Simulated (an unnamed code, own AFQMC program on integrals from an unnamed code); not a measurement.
# AlBH+ (singlet): quantum Monte Carlo beside coupled cluster, cc-pVDZ

How near does AFQMC come to the top of the ladder for AlBH+ (singlet)?

The runs use the unnamed code, Gaussian basis, and an in-house AFQMC program on its integrals; all values are calculated; cc-pVDZ, frozen cores.

The runs, in order: Full CI; CCSD(T) on RHF; PBE (unrestricted); Full CI; CCSDT(Q) on RHF; r2SCAN (unrestricted); PBE0 (unrestricted); CCSDTQ on RHF; B3LYP (unrestricted); CCSD(T) on RHF; CCSD(T) on RHF; wB97M-V (unrestricted); B2PLYP (unrestricted); UHF; CCSD(T) on UHF; Full CI; Full CI (triplet); CCSDT(Q) on UHF; CCSDTQ on UHF; Phaseless AFQMC, CISD trial on UHF.

2 further runs of the same task are left out: 2 that didn't finish.

## 1. The system

The geometry is a PBE0/def2-TZVP stationary point (not a proven minimum) of the parent state, kept for this charge and spin.

3 atoms, charge 1, spin multiplicity 1.

Atoms are counted from 1 here; the program's logs count them from 0.

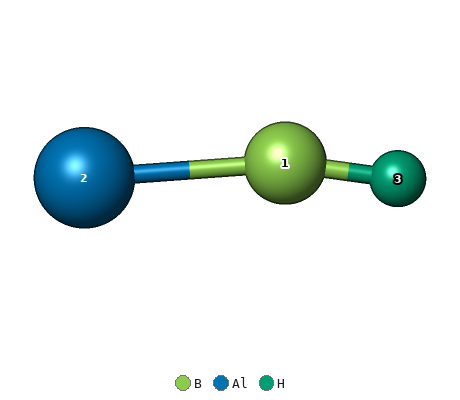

The geometry (boron green, aluminium blue, hydrogen teal); atoms are numbered from 1 in the order of the file.

## 2. Full CI

in.yaml reads:

```yaml
crystal:
  periodic: [false, false, false]
  atoms:
    - {symbol: B, position_ang: [0.000000, -0.091982, 0.314337]}
    - {symbol: Al, position_ang: [0.000000, -0.033351, -1.805038]}
    - {symbol: H, position_ang: [0.000000, 0.125333, 1.490702]}
basis:
  gaussian: {orbitals: cc-pVDZ}
total_charge: 1
correlation: {method: fci, electrons: outside_noble_gas}
```

Launch:

```sh
> dft run in.yaml --threads 1 --pin off --events-out ev --progress --plain --max-ram 24576MiB --backend cuda --devices 0, --max-vram 18GiB
```

The program printed:

```text
Functional definition: HF
  name "HF"
  cite "Fock, Z. Phys. 61, 126 (1930) doi:10.1007/BF01340294"
  parent pbe
  exchange = exact_x
  correlation = 0
654 factors; integrals over basis functions are off by at most 2.0e-7 eV
mean field evaluation 1: about -7259.6628 eV, gradient 8.1e0 eV
mean field evaluation 2: about -7259.6631 eV, gradient 8.1e0 eV
mean field evaluation 4: about -7260.1598 eV, gradient 5.6e-1 eV
mean field evaluation 8: about -7260.1693 eV, gradient 2.3e-2 eV
mean field evaluation 16: about -7256.2742 eV, gradient 2.2e-2 eV
mean field evaluation 32: about -7259.3832 eV, gradient 9.3e0 eV
mean field -7260.16930260 eV, -266.8063007511 hartree, gradient 1.1e-6 eV, S^2 0.000000; 4 other end points of the search recorded, 0 dependent functions left out; unrestricted orbitals would lower it
6 core orbitals not correlated: weight in the atoms' cores, before any rotation towards them, 1.000 or more for the frozen orbitals, at most 0.000 for the correlated occupied ones
reference -7260.16930260 eV, -266.8063007511 hartree; 3, 3 occupied and 28, 28 virtual orbitals, 654 factors
state -7263.69636825 eV, -266.9359180230 hartree
Total energy: -7263.69636825 eV, -266.9359180230 hartree
```

Run time: 3.9 s. Hardware: 1 × NVIDIA H100 80GB HBM3 with 1 thread of AMD EPYC 7R13 (Zen 3), shared host; peak host memory 1.6 GiB.

From the report: 10,116,793 determinants, symmetry A'.

## 3. CCSD(T) on RHF

Edit in.yaml of step 2 so:

```diff
@@ -9,2 +9,3 @@
 total_charge: 1
-correlation: {method: fci, electrons: outside_noble_gas}
+magnetization: {spin_polarized: false}
+correlation: {method: ccsd_t, electrons: outside_noble_gas, hamiltonian_folder: ham}
```

The command is unchanged.

The program printed, cut to the lines that bear on the results:

```text
Functional definition: HF
  name "HF"
  cite "Fock, Z. Phys. 61, 126 (1930) doi:10.1007/BF01340294"
  parent pbe
[...]
359 factors; integrals over basis functions are off by at most 7.2e-4 eV
[...]
mean field -7260.16929177 eV, -266.8063003531 hartree, gradient 1.1e-6 eV, S^2 0.000000; 4 other end points of the search recorded, 0 dependent functions left out; unrestricted orbitals would lower it
determinant -7260.16929177 eV, -266.8063003531 hartree, with singles and doubles -7263.62542285 eV, -266.9333108275 hartree
determinant -7256.27241230 eV, -266.6630926738 hartree, with singles and doubles -7260.29491511 eV, -266.8109169255 hartree
6 core orbitals not correlated: weight in the atoms' cores, before any rotation towards them, 1.000 or more for the frozen orbitals, at most 0.000 for the correlated occupied ones
reference -7260.16929177 eV, -266.8063003531 hartree; 3, 3 occupied and 28, 28 virtual orbitals, 359 factors
second order -2.42456004 eV of doubles, -0.00000000 eV of singles
cycle   1  -3.41942341 eV  change   -8.2e-2 eV  update   1.9e-2
[...]
cycle  13  -3.42907773 eV  change   -1.9e-6 eV  update   4.0e-6
perturbative correction -0.07095161 eV, -0.0026074235 hartree
Total energy: -7263.66932111 eV, -266.9349240589 hartree
```

Wall time 3 s (1 × NVIDIA H100 80GB HBM3 with 1 thread of AMD EPYC 7R13 (Zen 3), shared host); peak host memory 1.6 GiB.

From the report: correlation -3.5000 eV; T1 0.025; largest double amplitude 0.10.

This run also writes the integrals to the folder ham.

## 4. PBE (unrestricted)

Edit in.yaml of step 3 so:

```diff
@@ -9,3 +9,4 @@
 total_charge: 1
-magnetization: {spin_polarized: false}
-correlation: {method: ccsd_t, electrons: outside_noble_gas, hamiltonian_folder: ham}
+magnetization: {spin_polarized: true, initial_magnetization: 0}
+hamiltonian: {xc: {name: PBE}}
+output: {orbitals: {seedname: orbitals}}
```

Launch:

```sh
> dft run in.yaml --threads 1 --pin off --events-out ev --progress --plain --max-ram 8192MiB --backend cpu
```

The program printed, cut to the lines that bear on the results:

```text
Functional definition: PBE
  name "PBE"
  cite "Perdew, Burke & Ernzerhof, Phys. Rev. Lett. 77, 3865 (1996) doi:10.1103/PhysRevLett.77.3865"
  parent pbe
[...]
465 factors; their error is unknown
[...]
mean field -7272.74946099 eV, -267.2686130446 hartree, gradient 6.6e-6 eV, S^2 0.660670; 14 other end points of the search recorded, 0 dependent functions left out
reference -7272.74949336 eV, -267.2686142344 hartree; 9, 9 occupied and 28, 28 virtual orbitals, 465 factors
Total energy: -7272.74949336 eV, -267.2686142344 hartree
```

Run time: 5.5 s. Hardware: 1 thread of AMD EPYC 7R13 (Zen 3), shared host; peak memory 1.6 GiB.

From the report: ⟨S²⟩ of the determinant 0.661 (pure singlet: 0.00). The determinant is far from a pure spin state, so its energy mixes those of several spin states (harmless only where they are near-degenerate, as at dissociation).

## 5. Full CI

in.yaml reads:

```yaml
hamiltonian:
  integrals:
    folder: ../ham
correlation: {method: fci}
```

Launch:

```sh
> dft run in.yaml --threads 1 --pin off --events-out ev --progress --plain --max-ram 24576MiB --backend cuda --devices 0, --max-vram 18GiB
```

The program printed:

```text
Functional definition: HF
  name "HF"
  cite "Fock, Z. Phys. 61, 126 (1930) doi:10.1007/BF01340294"
  parent pbe
  exchange = exact_x
  correlation = 0
reference -7260.16929177 eV, -266.8063003531 hartree; 3, 3 occupied and 28, 28 virtual orbitals, 359 factors
state -7263.69635067 eV, -266.9359173770 hartree
Total energy: -7263.69635067 eV, -266.9359173770 hartree
```

It took 5.5 s on 1 × NVIDIA H100 80GB HBM3 with 1 thread of AMD EPYC 7R13 (Zen 3), shared host; peak host memory 1.6 GiB.

From the report: 10,116,793 determinants.

## 6. CCSDT(Q) on RHF

in.yaml reads:

```yaml
crystal:
  periodic: [false, false, false]
  atoms:
    - {symbol: B, position_ang: [0.000000, -0.091982, 0.314337]}
    - {symbol: Al, position_ang: [0.000000, -0.033351, -1.805038]}
    - {symbol: H, position_ang: [0.000000, 0.125333, 1.490702]}
basis:
  gaussian: {orbitals: cc-pVDZ}
total_charge: 1
magnetization: {spin_polarized: false}
correlation: {method: ccsdt_q, electrons: outside_noble_gas}
```

Launched as before.

The program printed, cut to the lines that bear on the results:

```text
Functional definition: HF
  name "HF"
  cite "Fock, Z. Phys. 61, 126 (1930) doi:10.1007/BF01340294"
  parent pbe
[...]
654 factors; integrals over basis functions are off by at most 2.0e-7 eV
[...]
mean field -7260.16930260 eV, -266.8063007511 hartree, gradient 1.1e-6 eV, S^2 0.000000; 4 other end points of the search recorded, 0 dependent functions left out; unrestricted orbitals would lower it
determinant -7260.16930260 eV, -266.8063007511 hartree, with singles and doubles -7263.62544741 eV, -266.9333117302 hartree
determinant -7256.27242553 eV, -266.6630931602 hartree, with singles and doubles -7260.29493648 eV, -266.8109177110 hartree
6 core orbitals not correlated: weight in the atoms' cores, before any rotation towards them, 1.000 or more for the frozen orbitals, at most 0.000 for the correlated occupied ones
reference -7260.16930260 eV, -266.8063007511 hartree; 3, 3 occupied and 28, 28 virtual orbitals, 654 factors
second order -2.42458589 eV of doubles, -0.00000000 eV of singles
cycle   1  -3.05099073 eV  change   -6.3e-1 eV  update   8.5e-2
[...]
cycle  22  -3.52143638 eV  change    2.8e-7 eV  update   3.7e-7
perturbative correction -0.00415238 eV, -0.0001525972 hartree
Total energy: -7263.69489136 eV, -266.9358637483 hartree
```

It took 5.5 s on 1 × NVIDIA H100 80GB HBM3 with 1 thread of AMD EPYC 7R13 (Zen 3), shared host; peak host memory 1.6 GiB.

From the report: correlation -3.5256 eV; T1 0.028; largest double amplitude 0.12.

## 7. r2SCAN (unrestricted)

Edit in.yaml of step 6 so:

```diff
@@ -9,3 +9,3 @@
 total_charge: 1
-magnetization: {spin_polarized: false}
-correlation: {method: ccsdt_q, electrons: outside_noble_gas}
+magnetization: {spin_polarized: true, initial_magnetization: 0}
+hamiltonian: {xc: {name: r2SCAN}}
```

Launch:

```sh
> dft run in.yaml --threads 1 --pin off --events-out ev --progress --plain --max-ram 8192MiB --backend cpu
```

The program printed, cut to the lines that bear on the results:

```text
Functional definition: r2SCAN
  name "r2SCAN"
  cite "Furness, Kaplan, Ning, Perdew & Sun, J. Phys. Chem. Lett. 11, 8208 (2020) doi:10.1021/acs.jpclett.0c02405"
  cite "Furness, Kaplan, Ning, Perdew & Sun, J. Phys. Chem. Lett. 11, 9248 (2020) doi:10.1021/acs.jpclett.0c03077"
  parent r2scan
[...]
465 factors; their error is unknown
[...]
mean field -7276.35560333 eV, -267.4011363314 hartree, gradient 1.5e-6 eV, S^2 0.781725; 12 other end points of the search recorded, 0 dependent functions left out
reference -7276.35561627 eV, -267.4011368070 hartree; 9, 9 occupied and 28, 28 virtual orbitals, 465 factors
Total energy: -7276.35561627 eV, -267.4011368070 hartree
```

It took 11 s on 1 thread of AMD EPYC 7R13 (Zen 3), shared host; peak memory 1.6 GiB.

From the report: ⟨S²⟩ of the determinant 0.782 (pure singlet: 0.00). The determinant is far from a pure spin state, so its energy mixes those of several spin states (harmless only where they are near-degenerate, as at dissociation).

## 8. PBE0 (unrestricted)

Edit in.yaml of step 7 so:

```diff
@@ -10,2 +10,3 @@
 magnetization: {spin_polarized: true, initial_magnetization: 0}
-hamiltonian: {xc: {name: r2SCAN}}
+hamiltonian: {xc: {name: PBE0}}
+output: {orbitals: {seedname: orbitals}}
```

Same command.

The program printed, cut to the lines that bear on the results:

```text
Functional definition: PBE0
  name "PBE0"
  cite "Adamo & Barone, J. Chem. Phys. 110, 6158 (1999) doi:10.1063/1.478522"
  cite "Perdew, Burke & Ernzerhof, Phys. Rev. Lett. 77, 3865 (1996) doi:10.1103/PhysRevLett.77.3865"
  parent pbe
[...]
359 factors; integrals over basis functions are off by at most 7.2e-4 eV
[...]
mean field -7273.59499460 eV, -267.2996858318 hartree, gradient 7.0e-6 eV, S^2 0.658828; 9 other end points of the search recorded, 0 dependent functions left out
reference -7273.59501901 eV, -267.2996867288 hartree; 9, 9 occupied and 28, 28 virtual orbitals, 359 factors
Total energy: -7273.59501901 eV, -267.2996867288 hartree
```

Wall time 3.9 s (1 thread of AMD EPYC 7R13 (Zen 3), shared host); peak memory 1.6 GiB.

From the report: ⟨S²⟩ of the determinant 0.659 (pure singlet: 0.00). The determinant is far from a pure spin state, so its energy mixes those of several spin states (harmless only where they are near-degenerate, as at dissociation).

## 9. CCSDTQ on RHF

Edit in.yaml of step 8 so:

```diff
@@ -9,4 +9,3 @@
 total_charge: 1
-magnetization: {spin_polarized: true, initial_magnetization: 0}
-hamiltonian: {xc: {name: PBE0}}
-output: {orbitals: {seedname: orbitals}}
+magnetization: {spin_polarized: false}
+correlation: {method: ccsdtq, electrons: outside_noble_gas}
```

Launch:

```sh
> dft run in.yaml --threads 1 --pin off --events-out ev --progress --plain --max-ram 24576MiB --backend cuda --devices 0, --max-vram 18GiB
```

The program printed, cut to the lines that bear on the results:

```text
Functional definition: HF
  name "HF"
  cite "Fock, Z. Phys. 61, 126 (1930) doi:10.1007/BF01340294"
  parent pbe
[...]
654 factors; integrals over basis functions are off by at most 2.0e-7 eV
[...]
mean field -7260.16930260 eV, -266.8063007511 hartree, gradient 1.1e-6 eV, S^2 0.000000; 4 other end points of the search recorded, 0 dependent functions left out; unrestricted orbitals would lower it
determinant -7260.16930260 eV, -266.8063007511 hartree, with singles and doubles -7263.62544741 eV, -266.9333117302 hartree
determinant -7256.27242553 eV, -266.6630931602 hartree, with singles and doubles -7260.29493648 eV, -266.8109177110 hartree
6 core orbitals not correlated: weight in the atoms' cores, before any rotation towards them, 1.000 or more for the frozen orbitals, at most 0.000 for the correlated occupied ones
reference -7260.16930260 eV, -266.8063007511 hartree; 3, 3 occupied and 28, 28 virtual orbitals, 654 factors
second order -2.42458589 eV of doubles, -0.00000000 eV of singles
cycle   1  -3.05099073 eV  change   -6.3e-1 eV  update   8.5e-2
[...]
cycle  22  -3.52690946 eV  change    5.0e-7 eV  update   5.2e-7
Total energy: -7263.69621206 eV, -266.9359122829 hartree
```

Wall time 8.5 s (1 × NVIDIA H100 80GB HBM3 with 1 thread of AMD EPYC 7R13 (Zen 3), shared host); peak host memory 1.6 GiB.

From the report: correlation -3.5269 eV; T1 0.028; largest double amplitude 0.12.

## 10. B3LYP (unrestricted)

Edit in.yaml of step 9 so:

```diff
@@ -9,3 +9,3 @@
 total_charge: 1
-magnetization: {spin_polarized: false}
-correlation: {method: ccsdtq, electrons: outside_noble_gas}
+magnetization: {spin_polarized: true, initial_magnetization: 0}
+hamiltonian: {xc: {name: B3LYP}}
```

Launch:

```sh
> dft run in.yaml --threads 1 --pin off --events-out ev --progress --plain --max-ram 8192MiB --backend cpu
```

The program printed, cut to the lines that bear on the results:

```text
Functional definition: B3LYP
  name "B3LYP"
  cite "Stephens, Devlin, Chabalowski & Frisch, J. Phys. Chem. 98, 11623 (1994) doi:10.1021/j100096a001"
  cite "Becke, Phys. Rev. A 38, 3098 (1988) doi:10.1103/PhysRevA.38.3098"
  cite "Lee, Yang & Parr, Phys. Rev. B 37, 785 (1988) doi:10.1103/PhysRevB.37.785"
  cite "Vosko, Wilk & Nusair, Can. J. Phys. 58, 1200 (1980) doi:10.1139/p80-159"
[...]
359 factors; integrals over basis functions are off by at most 7.2e-4 eV
[...]
mean field -7278.51238350 eV, -267.4803965408 hartree, gradient 5.3e-6 eV, S^2 0.552307; 9 other end points of the search recorded, 0 dependent functions left out
reference -7278.51257373 eV, -267.4804035315 hartree; 9, 9 occupied and 28, 28 virtual orbitals, 359 factors
Total energy: -7278.51257373 eV, -267.4804035315 hartree
```

Wall time 3.8 s (1 thread of AMD EPYC 7R13 (Zen 3), shared host); peak memory 1.6 GiB.

From the report: ⟨S²⟩ of the determinant 0.552 (pure singlet: 0.00). The determinant is far from a pure spin state, so its energy mixes those of several spin states (harmless only where they are near-degenerate, as at dissociation).

## 11. CCSD(T) on RHF

Edit in.yaml of step 10 so:

```diff
@@ -7,5 +7,5 @@
 basis:
-  gaussian: {orbitals: cc-pVDZ}
+  gaussian: {orbitals: def2-TZVPP}
 total_charge: 1
-magnetization: {spin_polarized: true, initial_magnetization: 0}
-hamiltonian: {xc: {name: B3LYP}}
+magnetization: {spin_polarized: false}
+correlation: {method: ccsd_t, electrons: outside_noble_gas}
```

Launch:

```sh
> dft run in.yaml --threads 1 --pin off --events-out ev --progress --plain --max-ram 24576MiB --backend cuda --devices 0, --max-vram 18GiB
```

The program printed, cut to the lines that bear on the results:

```text
Functional definition: HF
  name "HF"
  cite "Fock, Z. Phys. 61, 126 (1930) doi:10.1007/BF01340294"
  parent pbe
[...]
527 factors; integrals over basis functions are off by at most 1.2e-3 eV
[...]
mean field -7260.40147180 eV, -266.8148328119 hartree, gradient 2.1e-6 eV, S^2 0.000000; 4 other end points of the search recorded, 0 dependent functions left out; unrestricted orbitals would lower it
determinant -7260.40147180 eV, -266.8148328119 hartree, with singles and doubles -7264.34973471 eV, -266.9599287975 hartree
determinant -7256.52321659 eV, -266.6723095615 hartree, with singles and doubles -7261.08052581 eV, -266.8397875863 hartree
6 core orbitals not correlated: weight in the atoms' cores, before any rotation towards them, 1.000 or more for the frozen orbitals, at most 0.000 for the correlated occupied ones
reference -7260.40147180 eV, -266.8148328119 hartree; 3, 3 occupied and 78, 78 virtual orbitals, 527 factors
second order -2.91125963 eV of doubles, -0.00000000 eV of singles
cycle   1  -3.81260926 eV  change   -1.7e-1 eV  update   2.6e-2
[...]
cycle  13  -3.83245696 eV  change   -3.0e-6 eV  update   4.5e-6
perturbative correction -0.09774415 eV, -0.0035920313 hartree
Total energy: -7264.33167292 eV, -266.9592650388 hartree
```

It took 4.6 s on 1 × NVIDIA H100 80GB HBM3 with 1 thread of AMD EPYC 7R13 (Zen 3), shared host; peak host memory 1.6 GiB.

From the report: correlation -3.9302 eV; T1 0.026; largest double amplitude 0.09.

## 12. CCSD(T) on RHF

Edit in.yaml of step 11 so:

```diff
@@ -7,3 +7,3 @@
 basis:
-  gaussian: {orbitals: def2-TZVPP}
+  gaussian: {orbitals: "def2-QZVPP.json"}
 total_charge: 1
```

The command is unchanged.

The program printed, cut to the lines that bear on the results:

```text
Functional definition: HF
  name "HF"
  cite "Fock, Z. Phys. 61, 126 (1930) doi:10.1007/BF01340294"
  parent pbe
[...]
932 factors; integrals over basis functions are off by at most 9.5e-4 eV
[...]
mean field -7260.59714367 eV, -266.8220236204 hartree, gradient 5.7e-6 eV, S^2 0.000000; 4 other end points of the search recorded, 0 dependent functions left out; unrestricted orbitals would lower it
determinant -7260.59714367 eV, -266.8220236204 hartree, with singles and doubles -7264.76115596 eV, -266.9750482497 hartree
determinant -7256.73689567 eV, -266.6801621230 hartree, with singles and doubles -7261.49692323 eV, -266.8550899094 hartree
6 core orbitals not correlated: weight in the atoms' cores, before any rotation towards them, 1.000 or more for the frozen orbitals, at most 0.000 for the correlated occupied ones
reference -7260.59714367 eV, -266.8220236204 hartree; 3, 3 occupied and 148, 148 virtual orbitals, 932 factors
second order -3.12534020 eV of doubles, -0.00000000 eV of singles
cycle   1  -3.93856749 eV  change   -2.2e-1 eV  update   3.3e-2
[...]
cycle  13  -3.97732746 eV  change   -5.9e-6 eV  update   6.2e-6
perturbative correction -0.10648761 eV, -0.0039133474 hartree
Total energy: -7264.68095874 eV, -266.9721010561 hartree
```

Wall time 6 s (1 × NVIDIA H100 80GB HBM3 with 1 thread of AMD EPYC 7R13 (Zen 3), shared host); peak host memory 1.6 GiB.

From the report: correlation -4.0838 eV; T1 0.026; largest double amplitude 0.09.

## 13. wB97M-V (unrestricted)

in.yaml reads:

```yaml
crystal:
  periodic: [false, false, false]
  atoms:
    - {symbol: B, position_ang: [0.000000, -0.091982, 0.314337]}
    - {symbol: Al, position_ang: [0.000000, -0.033351, -1.805038]}
    - {symbol: H, position_ang: [0.000000, 0.125333, 1.490702]}
basis:
  gaussian: {orbitals: cc-pVDZ}
total_charge: 1
magnetization: {spin_polarized: true, initial_magnetization: 0}
hamiltonian: {xc: {name: wB97M-V}}
output: {orbitals: {seedname: orbitals}}
```

Launch:

```sh
> dft run in.yaml --threads 1 --pin off --events-out ev --progress --plain --max-ram 8192MiB --backend cpu
```

The program printed, cut to the lines that bear on the results:

```text
Functional definition: wB97M-V
  name "wB97M-V"
  cite "Mardirossian & Head-Gordon, J. Chem. Phys. 144, 214110 (2016) doi:10.1063/1.4952647"
  cite "Becke, J. Chem. Phys. 107, 8554 (1997) doi:10.1063/1.475007"
  cite "Vydrov & Van Voorhis, J. Chem. Phys. 133, 244103 (2010) doi:10.1063/1.3521275"
  # Of w^i u^j: cxij and so on, Table III.
[...]
  gx(w, u) = 1 - cx + cx01*u + cx10*w
  gss(w, u) = css00 + css04*u^4 + css10*w + css20*w^2 + css43*w^4*u^3
  gos(w, u) = cos00 + cos10*w + (cos20 + cos21*u)*w^2 + (cos60 + cos61*u)*w^6
[...]
      + integral(e_c_pw_mod_opposite_spin*gos(b97_w_opposite, b97_u_opposite)) + vv10(b, c)
359 factors; integrals over basis functions are off by at most 7.2e-4 eV
131 factors; integrals over basis functions are off by at most 9.8e-6 eV
[...]
mean field -7277.07584246 eV, -267.4276046314 hartree, gradient 8.7e-6 eV, S^2 0.116020; 5 other end points of the search recorded, 0 dependent functions left out
reference -7277.07587742 eV, -267.4276059160 hartree; 9, 9 occupied and 28, 28 virtual orbitals, 359 factors
Total energy: -7277.07587742 eV, -267.4276059160 hartree
```

It took 11 s on 1 thread of AMD EPYC 7R13 (Zen 3), shared host; peak memory 1.6 GiB.

From the report: ⟨S²⟩ of the determinant 0.116 (pure singlet: 0.00).

## 14. B2PLYP (unrestricted)

Edit in.yaml of step 13 so:

```diff
@@ -10,3 +10,3 @@
 magnetization: {spin_polarized: true, initial_magnetization: 0}
-hamiltonian: {xc: {name: wB97M-V}}
-output: {orbitals: {seedname: orbitals}}
+hamiltonian: {xc: {name: B2PLYP}}
+correlation: {electrons: outside_noble_gas}
```

The command is unchanged.

The program printed, cut to the lines that bear on the results:

```text
Functional definition: B2PLYP
  name "B2PLYP"
  cite "Grimme, J. Chem. Phys. 124, 034108 (2006) doi:10.1063/1.2148954"
  cite "Becke, Phys. Rev. A 38, 3098 (1988) doi:10.1103/PhysRevA.38.3098"
  cite "Lee, Yang & Parr, Phys. Rev. B 37, 785 (1988) doi:10.1103/PhysRevB.37.785"
[...]
359 factors; integrals over basis functions are off by at most 7.2e-4 eV
[...]
mean field -7273.03082764 eV, -267.2789530784 hartree, gradient 1.4e-7 eV, S^2 0.601228; 8 other end points of the search recorded, 0 dependent functions left out
6 core orbitals not correlated: weight in the atoms' cores, before any rotation towards them, 1.000 or more for the frozen orbitals, at most 0.000 for the correlated occupied ones
reference -7273.03094823 eV, -267.2789575100 hartree; 3, 3 occupied and 28, 28 virtual orbitals, 359 factors
second order -2.83179161 eV of doubles, -0.00000000 eV of singles
Total energy: -7273.79553197 eV, -267.3070554440 hartree
```

Run time: 5.5 s. Hardware: 1 thread of AMD EPYC 7R13 (Zen 3), shared host; peak memory 1.6 GiB.

From the report: ⟨S²⟩ of the determinant 0.601 (pure singlet: 0.00). The determinant is far from a pure spin state, so its energy mixes those of several spin states (harmless only where they are near-degenerate, as at dissociation).

[end of part 1 of 2]
